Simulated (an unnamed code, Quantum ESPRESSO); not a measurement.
# Bilayer H-MoS2: surface electronic structure, part 6 of 6

Wanted: the bands by layer, the work function or ionisation potential, and valence spectra of bilayer H-MoS2.

What experiments report for this system:
- Band energy, valence band maximum at Gamma relative to Fermi level, bilayer: -1.25 eV (ARPES; CVD bilayer flake transferred onto epitaxial graphene on SiC; 300 K; Referenced to the Fermi level, so depends on doping and band alignment with the graphene/SiC substrate). “Large area molybdenum disulphide- epitaxial graphene vertical Van der Waals heterostructures”, 2016, pmc:4894673.
- Band energy, splitting of the two upper valence bands at Gamma (interlayer coupling of S pz): 720 meV (static ARPES, 80 eV photons; epitaxial bilayer on Ag(111); 70 K; Bilayer supported on metallic Ag(111), not freestanding). “Momentum-resolved linear dichroism in bilayer MoS2”, 2019, arxiv:1910.01848.
- Band energy, shift of valence band maximum towards Fermi level from monolayer to bilayer: 0.15 eV (spatially resolved valence-band photoemission (XPEEM); APCVD-grown islands on graphite; 20 K; Difference between two island locations on HOPG, from angle-integrated spectra relative to Fermi level; measurement temperature not shown in the passage). “Inter-Layer Coupling Induced Valence Band Edge Shift in Mono- to Few-Layer MoS2”, 2017, pmc:5233980.

The unnamed code and Quantum ESPRESSO 7.5; DFT, PBEsol, plane-wave PAW, default files, scalar-relativistic (the session's first sound run).

So far. Step 4 (Layer-resolved bands, DOS and potential): The largest force component on a free atom is 0.097 eV/Å. The relaxation held a dispersion term that this run leaves out, so the two needn't agree; the term doesn't enter the levels.

### 8. Quantum ESPRESSO: bands

Level of this step: DFT, PBEsol, plane waves, ultrasoft GBRV pseudopotentials, scalar-relativistic (Quantum ESPRESSO).

The bands are solved at chosen points on the fixed potential, and their plane-wave coefficients give each state's share by layer.

bands.in reads:

```
&control
  calculation = 'bands'
  prefix = 'pes'
  outdir = './tmp'
  pseudo_dir = './pp'
  verbosity = 'high'
/
&system
  ibrav = 0
  nat = 6
  ntyp = 2
  ecutwfc = 40.0
  ecutrho = 200.0
  occupations = 'smearing'
  nbnd = 34
  smearing = 'fd'
  degauss = 0.00147
/
&electrons
  conv_thr = 3.6e-08
  mixing_beta = 0.3
  electron_maxstep = 120
  mixing_mode = 'local-TF'
  diago_full_acc = .true.
/
ATOMIC_SPECIES
S 32.0600 s_pbesol_v1.4.uspp.F.UPF
Mo 95.9500 mo_pbesol_v1.uspp.F.UPF
CELL_PARAMETERS angstrom
 3.112862662 0.000000000 -0.000000000
 -1.556431331 2.695818144 0.000000000
 -0.000000000 0.000000000 24.292296000
ATOMIC_POSITIONS crystal
S 0.333333333 0.666666667 0.685088443
Mo 0.666666667 0.333333333 0.620703891
S 0.333333333 0.666666667 0.556332152
S 0.666666667 0.333333333 0.443667848
Mo 0.333333333 0.666666667 0.379296109
S 0.666666667 0.333333333 0.314911557
K_POINTS crystal
48
 0.33333333 0.33333333 0.00000000 1
 0.31666667 0.31666667 0.00000000 1
 0.30000000 0.30000000 0.00000000 1
 0.28333333 0.28333333 0.00000000 1
 0.26666667 0.26666667 0.00000000 1
 0.25000000 0.25000000 0.00000000 1
 ! [... 40 more points ...]
 0.36666667 0.26666667 0.00000000 1
 0.35000000 0.30000000 0.00000000 1
```

The run is started by

```console
> OMP_NUM_THREADS=1 mpirun -n 4 pw.x -nk 4 -in bands.in > bands.out
```

Numbers of over 12 decimals in the logs are rounded to 6 here.

Log:

```text
[banner, memory and clock lines left out]
Program PWSCF v.7.5 starts

          URL

     Atomic positions and unit cell read from directory:
     ./tmp/pes.save/

     Message from routine setup:
     using ibrav=0 with symmetry is DISCOURAGED, use correct ibrav instead

     G-vector sticks info

     bravais-lattice index     =            0
     lattice parameter (alat)  =       5.8825  a.u.
     unit-cell volume          =    1375.6746 (a.u.)^3
     number of atoms/cell      =            6
     number of atomic types    =            2
     number of electrons       =        52.00
     number of Kohn-Sham states=           34
     kinetic-energy cutoff     =      40.0000  Ry
     charge density cutoff     =     200.0000  Ry
     Exchange-correlation= SLA  PW   PSX  PSC
                           (   1   4  10   8   0   0   0)

     celldm(1)=   5.882458  celldm(2)=   0.000000  celldm(3)=   0.000000
     celldm(4)=   0.000000  celldm(5)=   0.000000  celldm(6)=   0.000000

     crystal axes: (cart. coord. in units of alat)
               a(1) = (   1.000000   0.000000  -0.000000 )
               a(2) = (  -0.500000   0.866025   0.000000 )
               a(3) = (  -0.000000   0.000000   7.803844 )

     reciprocal axes: (cart. coord. in units 2 pi/alat)
               b(1) = (  1.000000  0.577350  0.000000 )
               b(2) = ( -0.000000  1.154701 -0.000000 )
               b(3) = (  0.000000  0.000000  0.128142 )

     PseudoPot. # 1 for S  read from file:
     ./pp/s_pbesol_v1.4.uspp.F.UPF
     Pseudo is Ultrasoft + core correction, Zval =  6.0
     Generated by new atomic code, or converted to UPF format
     Using radial grid of  907 points,  6 beta functions with:
                l(1) =   0
                l(2) =   0
                l(3) =   1
                l(4) =   1
                l(5) =   2
                l(6) =   2
     Q(r) pseudized with  8 coefficients,  rinner =    1.300   1.300   1.300
                                                       1.300   1.300

     PseudoPot. # 2 for Mo read from file:
     ./pp/mo_pbesol_v1.uspp.F.UPF
     Pseudo is Ultrasoft + core correction, Zval = 14.0
     Generated by new atomic code, or converted to UPF format
     Using radial grid of  889 points,  6 beta functions with:
                l(1) =   0
                l(2) =   0
                l(3) =   1
                l(4) =   1
                l(5) =   2
                l(6) =   2
     Q(r) pseudized with  6 coefficients,  rinner =    1.000   1.000   1.000
                                                       1.000   1.000

     atomic species   valence    mass     pseudopotential
     S                 6.00    32.06000     S ( 1.00)
     Mo               14.00    95.95000     Mo( 1.00)

     12 Sym. Ops., with inversion, found

                                    s                        frac. trans.

      isym =  1     identity

 cryst.   s( 1) = (     1          0          0      )
                  (     0          1          0      )
                  (     0          0          1      )

 cart.    s( 1) = (  1.0000000  0.0000000  0.0000000 )
                  (  0.0000000  1.0000000  0.0000000 )
                  (  0.0000000  0.0000000  1.0000000 )

      isym =  2     180 deg rotation - cart. axis [1,0,0]

 cryst.   s( 2) = (     1          0          0      )
                  (    -1         -1          0      )
                  (     0          0         -1      )

 cart.    s( 2) = (  1.0000000 -0.0000000  0.0000000 )
                  (  0.0000000 -1.0000000  0.0000000 )
                  (  0.0000000  0.0000000 -1.0000000 )

      isym =  3     120 deg rotation - cryst. axis [0,0,1]

 cryst.   s( 3) = (     0          1          0      )
                  (    -1         -1          0      )
                  (     0          0          1      )

 cart.    s( 3) = ( -0.5000000 -0.8660254  0.0000000 )
                  (  0.8660254 -0.5000000  0.0000000 )
                  (  0.0000000  0.0000000  1.0000000 )

      isym =  4     120 deg rotation - cryst. axis [0,0,-1]

 cryst.   s( 4) = (    -1         -1          0      )
                  (     1          0          0      )
                  (     0          0          1      )

 cart.    s( 4) = ( -0.5000000  0.8660254  0.0000000 )
                  ( -0.8660254 -0.5000000  0.0000000 )
                  (  0.0000000  0.0000000  1.0000000 )

      isym =  5     180 deg rotation - cryst. axis [0,1,0]

 cryst.   s( 5) = (    -1         -1          0      )
[...]
cart.    s( 5) = ( -0.5000000 -0.8660254  0.0000000 )
[...]
isym =  6     180 deg rotation - cryst. axis [1,1,0]

 cryst.   s( 6) = (     0          1          0      )
[...]
cart.    s( 6) = ( -0.5000000  0.8660254  0.0000000 )
[...]
isym =  7     inversion

 cryst.   s( 7) = (    -1          0          0      )
[...]
cart.    s( 7) = ( -1.0000000 -0.0000000  0.0000000 )
[...]
isym =  8     inv. 180 deg rotation - cart. axis [1,0,0]

 cryst.   s( 8) = (    -1          0          0      )
[...]
cart.    s( 8) = ( -1.0000000  0.0000000  0.0000000 )
[...]
isym =  9     inv. 120 deg rotation - cryst. axis [0,0,1]

 cryst.   s( 9) = (     0         -1          0      )
[...]
cart.    s( 9) = (  0.5000000  0.8660254  0.0000000 )
[...]
isym = 10     inv. 120 deg rotation - cryst. axis [0,0,-1]

 cryst.   s(10) = (     1          1          0      )
[...]
cart.    s(10) = (  0.5000000 -0.8660254  0.0000000 )
[...]
isym = 11     inv. 180 deg rotation - cryst. axis [0,1,0]

 cryst.   s(11) = (     1          1          0      )
                  (     0         -1          0      )
                  (     0          0          1      )

 cart.    s(11) = (  0.5000000  0.8660254  0.0000000 )
                  (  0.8660254 -0.5000000  0.0000000 )
                  (  0.0000000  0.0000000  1.0000000 )

      isym = 12     inv. 180 deg rotation - cryst. axis [1,1,0]

 cryst.   s(12) = (     0         -1          0      )
                  (    -1          0          0      )
                  (     0          0          1      )

 cart.    s(12) = (  0.5000000 -0.8660254  0.0000000 )
                  ( -0.8660254 -0.5000000  0.0000000 )
                  (  0.0000000  0.0000000  1.0000000 )

   Cartesian axes

     site n.     atom                  positions (alat units)
         1        S      tau(   1) = (  -0.0000000   0.5773503   5.3463236  )
[...]
k(    3) = (   0.3000000   0.5196152   0.0000000), wk =   0.0416667
        k(    4) = (   0.2833333   0.4907477   0.0000000), wk =   0.0416667
        k(    5) = (   0.2666667   0.4618802   0.0000000), wk =   0.0416667
        k(    6) = (   0.2500000   0.4330127   0.0000000), wk =   0.0416667
        k(    7) = (   0.2333333   0.4041452   0.0000000), wk =   0.0416667
        k(    8) = (   0.2166667   0.3752777   0.0000000), wk =   0.0416667
        k(    9) = (   0.2000000   0.3464102   0.0000000), wk =   0.0416667
        k(   10) = (   0.1833333   0.3175426   0.0000000), wk =   0.0416667
        k(   11) = (   0.1666667   0.2886751   0.0000000), wk =   0.0416667
        k(   12) = (   0.1500000   0.2598076   0.0000000), wk =   0.0416667
        k(   13) = (   0.1333333   0.2309401   0.0000000), wk =   0.0416667
        k(   14) = (   0.1166667   0.2020726   0.0000000), wk =   0.0416667
        k(   15) = (   0.1000000   0.1732051   0.0000000), wk =   0.0416667
        k(   16) = (   0.0833333   0.1443376   0.0000000), wk =   0.0416667
[...]
cryst. coord.
[...]
k(   41) = (   0.4666667   0.0666667   0.0000000), wk =   0.0416667
        k(   42) = (   0.4500000   0.1000000   0.0000000), wk =   0.0416667
        k(   43) = (   0.4333333   0.1333333   0.0000000), wk =   0.0416667
        k(   44) = (   0.4166667   0.1666667   0.0000000), wk =   0.0416667
        k(   45) = (   0.4000000   0.2000000   0.0000000), wk =   0.0416667
        k(   46) = (   0.3833333   0.2333333   0.0000000), wk =   0.0416667
        k(   47) = (   0.3666667   0.2666667   0.0000000), wk =   0.0416667
        k(   48) = (   0.3500000   0.3000000   0.0000000), wk =   0.0416667

     Dense  grid:    65649 G-vectors     FFT dimensions: (  27,  27, 216)

     Smooth grid:    47015 G-vectors     FFT dimensions: (  24,  24, 192)

     The potential is recalculated from file :
     ./tmp/pes.save/charge-density

     negative rho (up, down):  3.100E-03 0.000E+00
     Starting wfcs are   42 randomized atomic wfcs

     Band Structure Calculation
     Davidson diagonalization with overlap

     Computing kpt #:     1  of    12 on this pool

     Computing kpt #:     2  of    12 on this pool

     Computing kpt #:     3  of    12 on this pool

     Computing kpt #:     4  of    12 on this pool

     Computing kpt #:     5  of    12 on this pool

     Computing kpt #:     6  of    12 on this pool

     Computing kpt #:     7  of    12 on this pool

     Computing kpt #:     8  of    12 on this pool

     Computing kpt #:     9  of    12 on this pool

     Computing kpt #:    10  of    12 on this pool

     Computing kpt #:    11  of    12 on this pool

     Computing kpt #:    12  of    12 on this pool

     ethr =  6.92E-11,  avg # of iterations = 32.4

     End of band structure calculation

          k = 0.3333 0.5774 0.0000 (  5910 PWs)   bands (ev):

   -58.0955 -58.0955 -32.4308 -32.4308 -32.3774 -32.3774 -32.2640 -32.2640
    -9.4184  -9.4184  -9.3526  -9.3526  -3.2504  -3.0958  -2.3709  -2.3709
    -1.8618  -1.6334  -1.1870  -1.1870  -0.4830  -0.4830   0.4018   0.4018
     2.4552   2.6072   4.4601   4.4601   5.1120   5.9035   6.2727   6.2727
     7.7505   7.7505

          k = 0.3167 0.5485 0.0000 (  5916 PWs)   bands (ev):

   -58.0957 -58.0957 -32.4383 -32.4383 -32.3673 -32.3673 -32.2644 -32.2644
    -9.4493  -9.4048  -9.3639  -9.3615  -3.2299  -3.0768  -2.4814  -2.4155
    -1.7354  -1.6053  -1.2099  -1.1175  -0.5707  -0.4065   0.3326   0.5034
     2.4250   2.5762   4.4833   4.5069   5.1291   5.9111   6.2069   6.2790
     7.6731   7.7901

          k = 0.3000 0.5196 0.0000 (  5910 PWs)   bands (ev):

   -58.0964 -58.0964 -32.4507 -32.4507 -32.3468 -32.3468 -32.2658 -32.2658
    -9.5032  -9.4060  -9.3949  -9.3940  -3.1675  -3.0170  -2.6527  -2.5262
    -1.5219  -1.4915  -1.2431  -0.9913  -0.6574  -0.3603   0.3223   0.6253
     2.3402   2.4865   4.5529   4.6223   5.1726   5.9207   6.0818   6.2364
     7.5654   7.7955

          k = 0.2833 0.4907 0.0000 (  5910 PWs)   bands (ev):

   -58.0976 -58.0976 -32.4599 -32.4599 -32.3233 -32.3233 -32.2682 -32.2682
    -9.5840  -9.4543  -9.4441  -9.4215  -3.0685  -2.9143  -2.7891  -2.6385
    -1.4205  -1.3021  -1.2086  -0.8425  -0.7284  -0.3540   0.3893   0.7576
     2.2210   2.3565   4.6249   4.7772   5.2296   5.8983   5.9288   6.1634
     7.4391   7.7752

          k = 0.2667 0.4619 0.0000 (  5888 PWs)   bands (ev):

[...]
7.3107   7.7360

          k = 0.2500 0.4330 0.0000 (  5890 PWs)   bands (ev):

[...]
7.1966   7.6837

          k = 0.2333 0.4041 0.0000 (  5898 PWs)   bands (ev):

[...]
7.1059   7.6216

          k = 0.2167 0.3753 0.0000 (  5906 PWs)   bands (ev):

[...]
7.0366   7.5470

          k = 0.2000 0.3464 0.0000 (  5894 PWs)   bands (ev):

[...]
6.9765   7.4524

          k = 0.1833 0.3175 0.0000 (  5890 PWs)   bands (ev):

[...]
6.9086   7.3296

          k = 0.1667 0.2887 0.0000 (  5880 PWs)   bands (ev):

[...]
6.8186   7.1744

          k = 0.1500 0.2598 0.0000 (  5858 PWs)   bands (ev):

[...]
6.6994   6.9878

          k = 0.1333 0.2309 0.0000 (  5862 PWs)   bands (ev):

[...]
6.5514   6.7759

          k = 0.1167 0.2021 0.0000 (  5844 PWs)   bands (ev):

[...]
6.3811   6.5484

          k = 0.1000 0.1732 0.0000 (  5830 PWs)   bands (ev):

[...]
k = 0.0833 0.1443 0.0000 (  5834 PWs)   bands (ev):

[...]
k = 0.4667 0.3464 0.0000 (  5894 PWs)   bands (ev):

[...]
6.9719   7.0408

          k = 0.4500 0.3753 0.0000 (  5890 PWs)   bands (ev):

[...]
6.8606   7.1099

          k = 0.4333 0.4041 0.0000 (  5914 PWs)   bands (ev):

[...]
6.8165   7.2759

          k = 0.4167 0.4330 0.0000 (  5900 PWs)   bands (ev):

[...]
6.9830   7.4478

          k = 0.4000 0.4619 0.0000 (  5918 PWs)   bands (ev):

[...]
7.1838   7.6019

          k = 0.3833 0.4907 0.0000 (  5908 PWs)   bands (ev):

[...]
7.3768   7.7175

          k = 0.3667 0.5196 0.0000 (  5928 PWs)   bands (ev):

   -58.0962 -58.0962 -32.4569 -32.4569 -32.3428 -32.3428 -32.2654 -32.2654
    -9.4845  -9.4094  -9.3860  -9.3837  -3.1790  -3.0337  -2.6726  -2.5634
    -1.6764  -1.5105  -1.0889  -0.9602  -0.5898  -0.3734   0.3046   0.5948
     2.3634   2.5182   4.5662   4.5964   5.1989   5.9525   6.1593   6.1889
     7.5427   7.7808

          k = 0.3500 0.5485 0.0000 (  5918 PWs)   bands (ev):

   -58.0957 -58.0957 -32.4394 -32.4394 -32.3664 -32.3664 -32.2644 -32.2644
    -9.4457  -9.4064  -9.3626  -9.3603  -3.2313  -3.0789  -2.4743  -2.4324
    -1.7312  -1.6357  -1.1614  -1.1336  -0.5600  -0.4128   0.3325   0.4975
     2.4283   2.5808   4.4865   4.5012   5.1325   5.9151   6.2259   6.2642
     7.6690   7.7894

     XML data file, pseudopotentials, collected wavefunctions

```

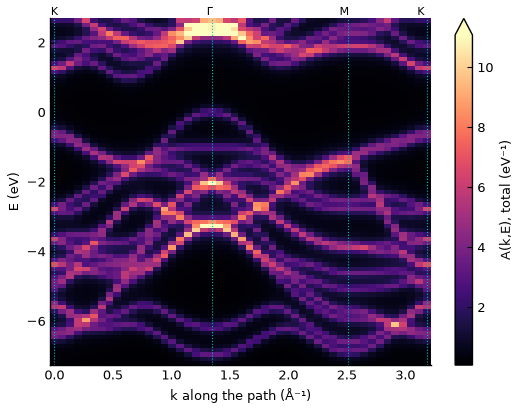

A(k,E), total over k along the path and E. Zero: valence-band maximum.

Peaks of A(k,E) at the labelled points: for each region the eleven nearest the zero at most, each over 6 % of that point's highest, and the highest may be left out; weight and spread sum the levels within three half widths or 0.3 eV, so near peaks share levels. Peaks of the spectral function, the first 40 of 73 rows:

```csv
point,weight on,E (eV),A (1/eV),weight near the peak,rms spread of levels (eV)
K,total,-4.82,4.218,2,0.114
K,total,-4.36,6.768,2,0
K,total,-3.66,6.644,2,0
K,total,-2.78,6.521,2,0
K,total,-0.7,4.278,2,0.076
K,total,-0.6,4.275,2,0.076
K,total,1.28,6.509,2,0
K,total,1.94,3.429,1,0
K,top,-4.82,1.257,0.616,0.114
K,top,-4.36,2.251,0.669,0
K,top,-3.66,2.227,0.673,0
K,top,-2.78,1.772,0.54,0
K,top,-0.7,1.777,0.838,0.076
K,top,-0.6,1.795,0.838,0.076
K,top,1.28,2.674,0.825,0
K,top,1.94,1.096,0.314,0
K,middle,-4.82,1.705,0.767,0.114
K,middle,-4.36,2.267,0.662,0
K,middle,-3.66,2.19,0.654,0
K,middle,-2.78,2.977,0.919,0
K,middle,-0.7,0.723,0.324,0.076
K,middle,-0.6,0.685,0.324,0.076
K,middle,1.28,1.162,0.351,0
K,middle,1.94,1.238,0.373,0
Γ,total,-6.96,3.257,1,0
Γ,total,-6.18,3.267,1,0
Γ,total,-3.24,15.69,5,0.015
Γ,total,-2.04,13.29,5,0.061
Γ,total,-1,3.415,1,0
Γ,total,0,3.311,1,0
Γ,total,2.3,13.9,6,0.098
Γ,total,2.5,10.87,8,0.15
Γ,top,-6.96,1.102,0.337,0
Γ,top,-6.18,1.334,0.41,0
Γ,top,-3.24,6.026,1.917,0.014
Γ,top,-2.04,4.76,1.81,0.062
Γ,top,-1,1.352,0.4,0
Γ,top,0,0.747,0.22,0
Γ,top,2.32,4.196,1.946,0.1
Γ,top,2.5,3.832,2.526,0.143
```

Levels are drawn here with a half width of 0.1 eV, so heights of A(k,E) don't compare between steps with other widths.

### 9. The programs side by side

Same cell, functional and SCF mesh; potentials, basis and cutoffs are each program's own. Levels count from each run's own zero.

```csv
quantity,unnamed code,QE
"ionisation potential, upper face (eV)",5.30,5.31
level at K (eV),-0.73,-0.73
level at K (eV),-0.58,-0.58
level at K (eV),1.27,1.28
level at K (eV),1.93,1.93
level at Γ (eV),-2.04,-2.04
level at Γ (eV),-1.92,-1.91
level at Γ (eV),-1.01,-1.01
level at Γ (eV),0.00,0.00
level at M (eV),-1.58,-1.57
level at M (eV),-1.39,-1.39
level at M (eV),-1.39,-1.39
level at M (eV),-1.30,-1.29
```

### 10. Results

```yaml
ionisation_potential: 5.30 eV
electron_affinity_kohn_sham: 4.28 eV
```

In words: The valence top of bilayer H-MoS2 lies 5.30 eV below the vacuum and the lowest empty level 4.28 eV. The gap on the path is indirect, from Γ to a point between K and Γ. The scalar-relativistic gap is 0.18 eV wider than in the crystal as given, the usual direction, since the bands that disperse along the stacking narrow in few sheets; relaxation of the sheet may add to it. At 21.2 eV the valence spectrum has its highest listed peaks within 10.8 eV at 1.4 eV (Mo 4d), 2.6 eV (S 3p), 3.8 eV (Mo 4d), 4.4 eV (Mo 4d) and 5.9 eV (Mo 4d). At 1486.7 eV the valence spectrum has its highest listed peaks within 13 eV at 1.4 eV (Mo 4d), 2.6 eV (Mo 4d), 3.8 eV (Mo 4d), 4.5 eV (Mo 4d) and 12.8 eV (S 3s). The shell named is the one with most of the intensity, cross sections included, not always the one with most states there. In the main run, from 1486.7 eV towards hard X-rays the S 3s share grows by 38 points, as its cross section falls more slowly with photon energy than those of the shells it gains on. The plane-wave programs agree on the ionisation potential, upper face to 0.01 eV. Over the 12 levels in this table, those of QE differ from the unnamed code's by 0.002 eV on average and 0.004 eV at most, matching each to the nearest level within 0.3 eV. No difference from the measured values is worked out, since they weren't matched one to one with these outputs. The affinity uses the Kohn–Sham gap, which is too small, so the true affinity is lower and the true ionisation potential usually higher.

[Logs are printed without paths, hosts, clocks, repeated set-up lines and the standing remarks that a program may print on its own settings, such as how far it seeks lower states.]

[Hosts, paths, dates, database ids (printed as entryN), source tags and the programs' standing remarks are cut or masked in the printed files.]

[Maps of the electrostatic potential energy from the unnamed code leave out the sawtooth potential of an applied field or a dipole correction, so their vacuum need not be flat; work functions include it.]
